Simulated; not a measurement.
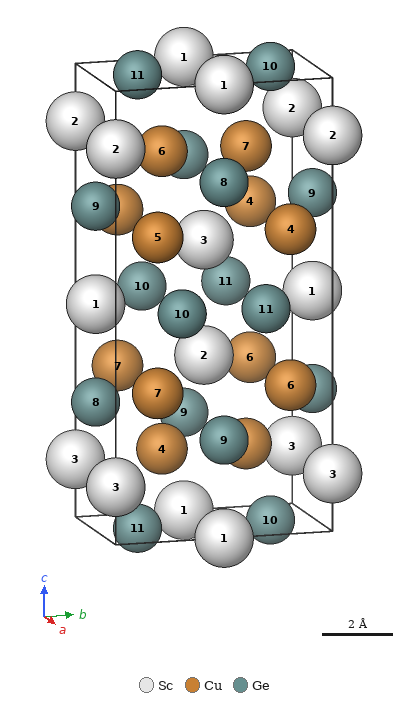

Figure 1. The structure (spheres-only view of the cell 2 times as large as that of the calculation, set on its symmetry axes, seen slightly off an axis; atoms are numbered from 1 in the order of the input).

Run report: Sc3Cu4Ge4, single-point calculation

- system: Sc3Cu4Ge4 (11 atoms in the cell)
- method: DFT PBEsol, scalar-relativistic, plane waves, PAW, no spin polarisation

The structure derives from a Materials Project entry. Figures and captions count atoms from 1; the log counts them from 0 in places.

The program's output:
```
Engine: dft, aarch64-unknown-linux-gnu
Pseudopotentials: kind: paw
Pseudopotential: Sc, paw, valence charge 11, recommended cutoff 420 eV (normal), Sc.paw
Pseudopotential: Cu, paw, valence charge 19, recommended cutoff 420 eV (normal), Cu.paw
Pseudopotential: Ge, paw, valence charge 14, recommended cutoff 420 eV (normal), Ge.paw
Functional definition: PBEsol
  exchange = pbesol_x
  correlation = pbesol_c
Crystal: 11 atoms, lattice volume = 176.821 Å³
Basis set: ecut = 420 eV, 3419 PW (Γ), exchange–correlation on 60×90×108 points (8 copies of the dense FFT grid, shifted against one another)
Bands: 99, of which v1, the nominal top of the filled ones, is band 83 counted from 1 (82 counted from 0)
Symmetry: 8 space group operations
Space group: Immm (ITA 71), of the structure as read, at distance tolerance 5.6e-5 Å
k-points: 171 of 1000
Non-local potential: Sc, projectors of the file, l = 0: 3, l = 1: 2, l = 2: 3, l = 3: 1
Non-local potential: Cu, projectors of the file, l = 0: 3, l = 1: 2, l = 2: 3, l = 3: 1
Non-local potential: Ge, projectors of the file, l = 0: 2, l = 1: 2, l = 2: 3, l = 3: 1
PAW form: soft (Blöchl's): semilocal exchange-correlation on the pseudo side does not see the compensation charge
PAW frozen core: Sc, regenerated for the run's functional, and the local potential with it (the file was generated under x = pbe(κ = 0.804, μ = 0.2195149727645171), c = pbe(β = 0.06672455060314922))
PAW frozen core: Cu, regenerated for the run's functional, and the local potential with it (the file was generated under x = pbe(κ = 0.804, μ = 0.2195149727645171), c = pbe(β = 0.06672455060314922))
PAW frozen core: Ge, regenerated for the run's functional, and the local potential with it (the file was generated under x = pbe(κ = 0.804, μ = 0.2195149727645171), c = pbe(β = 0.06672455060314922))
PAW one-centre angular grid: Sc, 590 points (default); XC on 64 Gauss nodes
PAW one-centre angular grid: Cu, 590 points (default); XC on 64 Gauss nodes
PAW one-centre angular grid: Ge, 590 points (default); XC on 64 Gauss nodes
Initial density: superposition of atomic densities (neutral atoms: chi_scale 0, normalization atom), corrected by the library's trained network
Initial wavefunctions: pseudopotential atomic-orbital guess
Functional: x = pbesol(κ = 0.804, μ = 0.12345679012345678), c = pbesol(β = 0.046)
SCF iter   1: F=—  HF=-49710.067277 eV  |F-HF|=—  |Δ(HF+E_count)|=         —  Δρ=1.37e-2  dr2=2.18e-1  ethr=1.77e-3  ⟨swp⟩=5.4  Hψ=52428  notcnv=0  defer=215
preconditioner: auto → Kerker (q_TF=auto, 2.697 Å⁻¹)  [metal: Δε(μ)=0.006 eV  Ē_g=16.089 eV  σ=0.050 eV  W_gap=0.06  n_scr=62 (ndim 8)  ℏωp=31.5 eV  f_vac=0.000  D(μ)=2.45/eV (n_scr^D=6)]
SCF iter   2: F=—  HF=-49710.033117 eV  |F-HF|=—  |Δ(HF+E_count)|=   3.42e-2  Δρ=1.79e-3  dr2=8.15e-3  ethr=1.32e-4  ⟨swp⟩=2.0  Hψ=25354  notcnv=0  defer=1854
SCF iter   3: F=—  HF=-49710.029979 eV  |F-HF|=—  |Δ(HF+E_count)|=   3.14e-3  Δρ=1.78e-3  dr2=7.49e-3  ethr=4.94e-6  ⟨swp⟩=2.0  Hψ=26378  notcnv=0  defer=1854
SCF iter   4: F=—  HF=-49710.028681 eV  |F-HF|=—  |Δ(HF+E_count)|=   1.30e-3  Δρ=5.58e-4  dr2=1.20e-3  ethr=4.54e-6  ⟨swp⟩=2.0  Hψ=19238  notcnv=0  defer=1854
SCF iter   5: F=—  HF=-49710.028529 eV  |F-HF|=—  |Δ(HF+E_count)|=   1.53e-4  Δρ=1.25e-4  dr2=1.02e-4  ethr=7.30e-7  ⟨swp⟩=2.0  Hψ=19850  notcnv=0  defer=1854
SCF iter   6: F=—  HF=-49710.028517 eV  |F-HF|=—  |Δ(HF+E_count)|=   1.20e-5  Δρ=5.11e-5  dr2=1.27e-5  ethr=6.15e-8  ⟨swp⟩=2.0  Hψ=24430  notcnv=0  defer=1854
SCF iter   7: F=—  HF=-49710.028546 eV  |F-HF|=—  |Δ(HF+E_count)|=   2.94e-5  Δρ=3.86e-5  dr2=5.52e-6  ethr=7.72e-9  ⟨swp⟩=2.0  Hψ=25006  notcnv=0  defer=1854
SCF iter   8: F=—  HF=-49710.028545 eV  |F-HF|=—  |Δ(HF+E_count)|=   1.05e-6  Δρ=9.49e-6  dr2=5.00e-7  ethr=3.35e-9  ⟨swp⟩=2.0  Hψ=24397  notcnv=0  defer=1854
SCF iter   9: F=-49710.028545 eV  HF=-49710.028545 eV  |F-HF|=1.76e-8  |Δ(HF+E_count)|=   3.80e-8  Δρ=2.66e-6  dr2=2.53e-8  ethr=6.06e-11  ⟨swp⟩=8.3  Hψ=66912  notcnv=0
SCF 1 converged in 9 iterations: F = -49710.028545 eV  dr2 = 2.53e-8
  greatest PAW one-centre occupation: 1.000 electrons in one spin orbital (limit 2), on the Cu atom at site 6 (counted from 0), in its partial waves of l = 0
SCF converged after 9 iterations
Free energy (F): -49710.028545 eV
Harris-Foulkes:  -49710.028545 eV  (|F-HF|=1.76e-8)
Internal energy: -49710.025700 eV  (E = F + TS)
E sigma→0 (E₀):  -49710.027123 eV
Entropy (-TS):   -0.002845 eV (-0.259 meV/atom)
Fermi energy:    13.221320 eV
--- Per-component energies (eV) ---
  E_band       = -2445.988764
  E_kinetic    = 2435.251986
  E_local      = -31381.340747  (includes V_loc(G=0)·N_el)
  E_nonlocal   = 3494.744236
  E_hartree    = 13759.573901
  E_xc         = -972.843025
  E_vxc        = -1115.357677  (∫ρ·V_xc dr)
  E_paw        = -17217.329512  (= ΣΔE_a)
  E_vpaw       = -3398.431237  (= ΣTr[D̂ρ^β])
  E_aug_tail   = 0.002485  (compensation charges beyond the density's cutoff)
  E_ewald      = -19832.968653
  E_core_change = 4.883629  (= ΣΔE_core)
  E_smearing   = -0.002845  (= −TS)
  E_closure    = -0.000000  (closes the sum)
  Σ components = -49710.028545   (vs F -49710.028545, Δ=0.00e0)
--- Forces (eV/Å), atoms counted from 1 ---
  atom   1  Sc    -0.00000000     0.00000000     0.00000000
  atom   2  Sc     0.00000000     0.00000000    -0.02376120
  atom   3  Sc     0.00000000     0.00000000     0.02376120
  atom   4  Cu     0.00000000    -0.00554893     0.01477568
  atom   5  Cu     0.00000000     0.00554893     0.01477568
  atom   6  Cu     0.00000000    -0.00554893    -0.01477568
  atom   7  Cu     0.00000000     0.00554893    -0.01477568
  atom   8  Ge     0.00000000     0.00000000    -0.11210420
  atom   9  Ge     0.00000000     0.00000000     0.11210420
  atom  10  Ge     0.00000000    -0.04790191     0.00000000
  atom  11  Ge     0.00000000     0.04790191     0.00000000
  max |Σ_I F_I| component: 6.94e-18 eV/Å
--- Stress (GPa, compression-positive) ---
       -4.817959       0.000000       0.000000
        0.000000      -4.314693       0.000000
        0.000000       0.000000      -4.809729
  P = ⅓ Tr σ = -4.6475 GPa (-46.475 kbar)
--- Band table (eV; the first three rows and the last of 171) ---
  k-point 0: bands = ["-99.6023", "-99.6019", "-99.5997", "-99.5993", "-57.1716", "-57.1713", "-57.1516", "-57.1514", "-57.1321", "-57.1292", "-57.1288", "-57.1260", "-57.0828", "-57.0791", "-57.0681", "-57.0649", "-36.2925", "-36.1971", "-36.1908", "-15.0394", "-15.0336", "-15.0035", "-14.9594", "-14.9517", "-14.9447", "-14.9162", "-14.9082", "-14.8719", "-11.0052", "-11.0042", "-10.9977", "-10.9944", "-10.9943", "-10.9807", "-10.9805", "-10.9652", "-10.9609", "-10.9590", "-10.9581", "-10.9244", "-10.9152", "-10.8500", "-10.8489", "-10.8478", "-10.8431", "-10.8357", "-10.8304", "-10.8069", "1.9183", "3.6255", "4.1639", "5.4399", "7.1821", "7.4184", "8.1187", "8.7318", "8.9469", "8.9986", "9.0189", "9.3503", "9.5043", "9.5152", "9.6337", "9.6343", "9.7565", "9.8319", "9.8580", "9.9529", "9.9905", "10.0282", "10.1206", "10.1986", "10.3545", "10.3972", "10.6247", "11.9285", "11.9660", "11.9679", "12.3975", "12.4321", "13.0614", "13.5993", "14.1847", "14.3970", "14.8525", "14.8893", "14.9940", "15.0744", "15.2282", "15.2803", "15.3392", "15.5277", "15.7224", "15.7887", "16.2532", "16.3330", "16.5352", "16.5413", "16.8120"]
  k-point 1: bands = ["-99.6023", "-99.6019", "-99.5997", "-99.5993", "-57.1716", "-57.1713", "-57.1516", "-57.1514", "-57.1321", "-57.1292", "-57.1288", "-57.1260", "-57.0828", "-57.0791", "-57.0681", "-57.0649", "-36.2925", "-36.1970", "-36.1908", "-15.0394", "-15.0337", "-15.0035", "-14.9593", "-14.9515", "-14.9449", "-14.9162", "-14.9081", "-14.8721", "-11.0052", "-11.0042", "-10.9977", "-10.9944", "-10.9943", "-10.9807", "-10.9804", "-10.9651", "-10.9609", "-10.9590", "-10.9581", "-10.9244", "-10.9152", "-10.8500", "-10.8489", "-10.8478", "-10.8431", "-10.8357", "-10.8304", "-10.8069", "1.9477", "3.5606", "4.1571", "5.4256", "7.2266", "7.4824", "8.1641", "8.7306", "8.9395", "8.9944", "9.0153", "9.3253", "9.4892", "9.5039", "9.6113", "9.6382", "9.7822", "9.8233", "9.8489", "10.0026", "10.0268", "10.0339", "10.1428", "10.1970", "10.3577", "10.3914", "10.6241", "11.8510", "11.9158", "12.0563", "12.2360", "12.4572", "12.9684", "13.5395", "14.3064", "14.3503", "14.7260", "14.7982", "14.8503", "15.1327", "15.2731", "15.2888", "15.4789", "15.5921", "15.6546", "15.7364", "16.1884", "16.3155", "16.4737", "16.8107", "17.1327"]
  k-point 2: bands = ["-99.6023", "-99.6019", "-99.5997", "-99.5993", "-57.1716", "-57.1713", "-57.1516", "-57.1514", "-57.1321", "-57.1292", "-57.1288", "-57.1260", "-57.0828", "-57.0791", "-57.0681", "-57.0649", "-36.2925", "-36.1970", "-36.1908", "-15.0394", "-15.0338", "-15.0035", "-14.9589", "-14.9511", "-14.9451", "-14.9163", "-14.9081", "-14.8726", "-11.0052", "-11.0042", "-10.9977", "-10.9944", "-10.9942", "-10.9808", "-10.9804", "-10.9649", "-10.9612", "-10.9590", "-10.9581", "-10.9244", "-10.9153", "-10.8500", "-10.8489", "-10.8478", "-10.8431", "-10.8357", "-10.8304", "-10.8069", "2.0345", "3.3869", "4.1381", "5.3901", "7.3464", "7.6533", "8.2837", "8.7274", "8.9152", "8.9839", "9.0037", "9.2620", "9.4324", "9.5034", "9.5535", "9.6498", "9.7910", "9.8252", "9.9103", "10.0338", "10.0472", "10.1758", "10.1792", "10.2196", "10.3668", "10.3763", "10.6227", "11.7615", "11.7742", "11.8792", "12.1692", "12.5255", "12.6749", "13.4185", "14.2776", "14.4066", "14.5489", "14.6342", "14.8240", "15.2081", "15.2798", "15.2922", "15.3337", "15.6894", "15.7822", "15.9337", "16.0778", "16.1072", "16.8585", "17.0588", "17.4583"]
  k-point 170: bands = ["-99.6021", "-99.6021", "-99.5995", "-99.5995", "-57.1714", "-57.1714", "-57.1516", "-57.1516", "-57.1306", "-57.1306", "-57.1277", "-57.1277", "-57.0808", "-57.0808", "-57.0665", "-57.0665", "-36.2912", "-36.1957", "-36.1895", "-15.0665", "-15.0149", "-15.0096", "-14.9640", "-14.9485", "-14.9476", "-14.9406", "-14.9372", "-14.8711", "-11.0050", "-11.0048", "-11.0001", "-10.9899", "-10.9897", "-10.9806", "-10.9803", "-10.9610", "-10.9600", "-10.9596", "-10.9583", "-10.9222", "-10.9158", "-10.8510", "-10.8482", "-10.8448", "-10.8422", "-10.8385", "-10.8288", "-10.8064", "3.4384", "4.0580", "4.1930", "5.1512", "6.8787", "7.6498", "8.5405", "8.8703", "9.0500", "9.1679", "9.1847", "9.1999", "9.4188", "9.4913", "9.4922", "9.6330", "9.6973", "9.7536", "9.8729", "9.8729", "9.9027", "10.0871", "10.1131", "10.1588", "10.2329", "10.3097", "10.3960", "10.8593", "10.9912", "11.2546", "11.3278", "11.6071", "11.8552", "12.2793", "12.7697", "13.6210", "14.2045", "14.7271", "14.7896", "15.4543", "15.5561", "15.6007", "15.6072", "15.7448", "15.9288", "16.1453", "16.3145", "16.5546", "16.8210", "17.4425", "17.4910"]
--- Bader charges: 11 sites ---
  site symbol  charge [e]  shift [e]
     0     Sc      1.4599     0.0002
     1     Sc      1.4670     0.0002
     2     Sc      1.4670     0.0002
     3     Cu     -0.2965     0.0038
     4     Cu     -0.2964     0.0038
     5     Cu     -0.2964     0.0038
     6     Cu     -0.2965     0.0038
     7     Ge     -0.5752     0.0053
     8     Ge     -0.5752     0.0053
     9     Ge     -1.0290     0.0019
    10     Ge     -1.0288     0.0019
  estimated error of the sums over rays = 7.4e-4 e
```

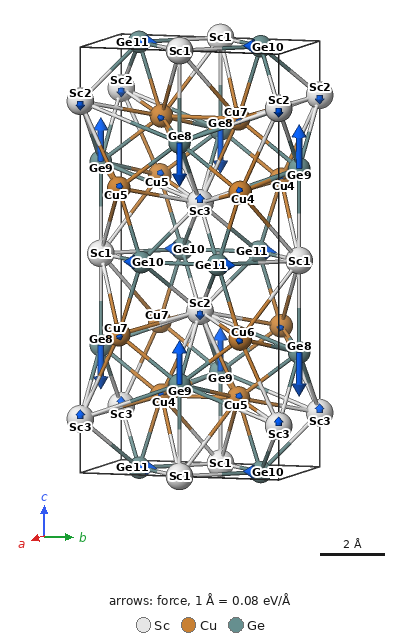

Figure 2. Forces on the atoms as blue arrows (ball-and-stick view of the cell 2 times as large as that of the calculation, set on its symmetry axes, seen slightly off an axis; atoms are numbered from 1 in the order of the input). The largest act on Ge8, Ge9 (0.11 eV/Å); Ge10, Ge11 (0.05 eV/Å). The geometry is not a stationary point of this energy.

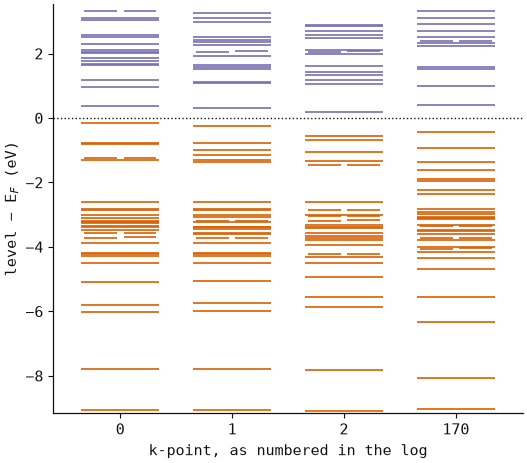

Figure 3. Kohn–Sham levels near the Fermi level (dotted) at the few k-points that the log prints; levels within 0.02 eV of each other stand side by side. The system is metallic on the full mesh.

This output came from the following input.

Input file:
```yaml
crystal:
  lattice:
    - [4.041113, 0.0, 0.0]
    - [0.0, -6.536613, 0.0]
    - [-2.0205565, 3.2683065, -6.693931]
  atoms:
    - { symbol: Sc, position: [0.0, 0.5, 0.0] }
    - { symbol: Sc, position: [0.127126, 0.127126, 0.254252] }
    - { symbol: Sc, position: [0.872874, 0.872874, 0.745748] }
    - { symbol: Cu, position: [0.328098, 0.521917, 0.656196] }
    - { symbol: Cu, position: [0.328098, 0.134279, 0.656196] }
    - { symbol: Cu, position: [0.671902, 0.865721, 0.343804] }
    - { symbol: Cu, position: [0.671902, 0.478083, 0.343804] }
    - { symbol: Ge, position: [0.215933, 0.715933, 0.431866] }
    - { symbol: Ge, position: [0.784067, 0.284067, 0.568134] }
    - { symbol: Ge, position: [0.5, 0.193373, 0.0] }
    - { symbol: Ge, position: [0.5, 0.806627, 0.0] }
basis:
  ecutwfc: 420
  fft_grid_basis: typed
kpoints:
  mp_grid: { grid: [10, 10, 10] }
hamiltonian:
  xc: pbesol
  pseudopotentials: { kind: paw }
scf:
  occupations: { method: gaussian, width: 0.05 }
output:
  forces: true
  stress: true
  eigenvalues: true
  bader: true
  write_density: true
  volumetric_format: npy
```

Run as:
```bash
dft run input.yaml --threads 4 --pin off --max-ram 8192MiB --backend cpu --events-out ev --progress --plain --runs-dir out
```

Key numbers:

| quantity | value |
| --- | --- |
| outcome | converged |
| space group (tolerance 0.01 Å) | Immm (71) |
| electrons treated | 165 |
| free energy | −49710.0285 eV |
| Fermi energy | 13.221 eV |
| gap on the k-point mesh | none (metallic) |
| pressure | −4.65 GPa |
| largest force (length of the vector) | 0.112 eV/Å |
| hardware | 4 threads of Arm Neoverse N1, 98 GiB of memory available, shared host |
| wall time | 2 min (CPU time 8 min) |
| peak memory | 2.1 GiB |
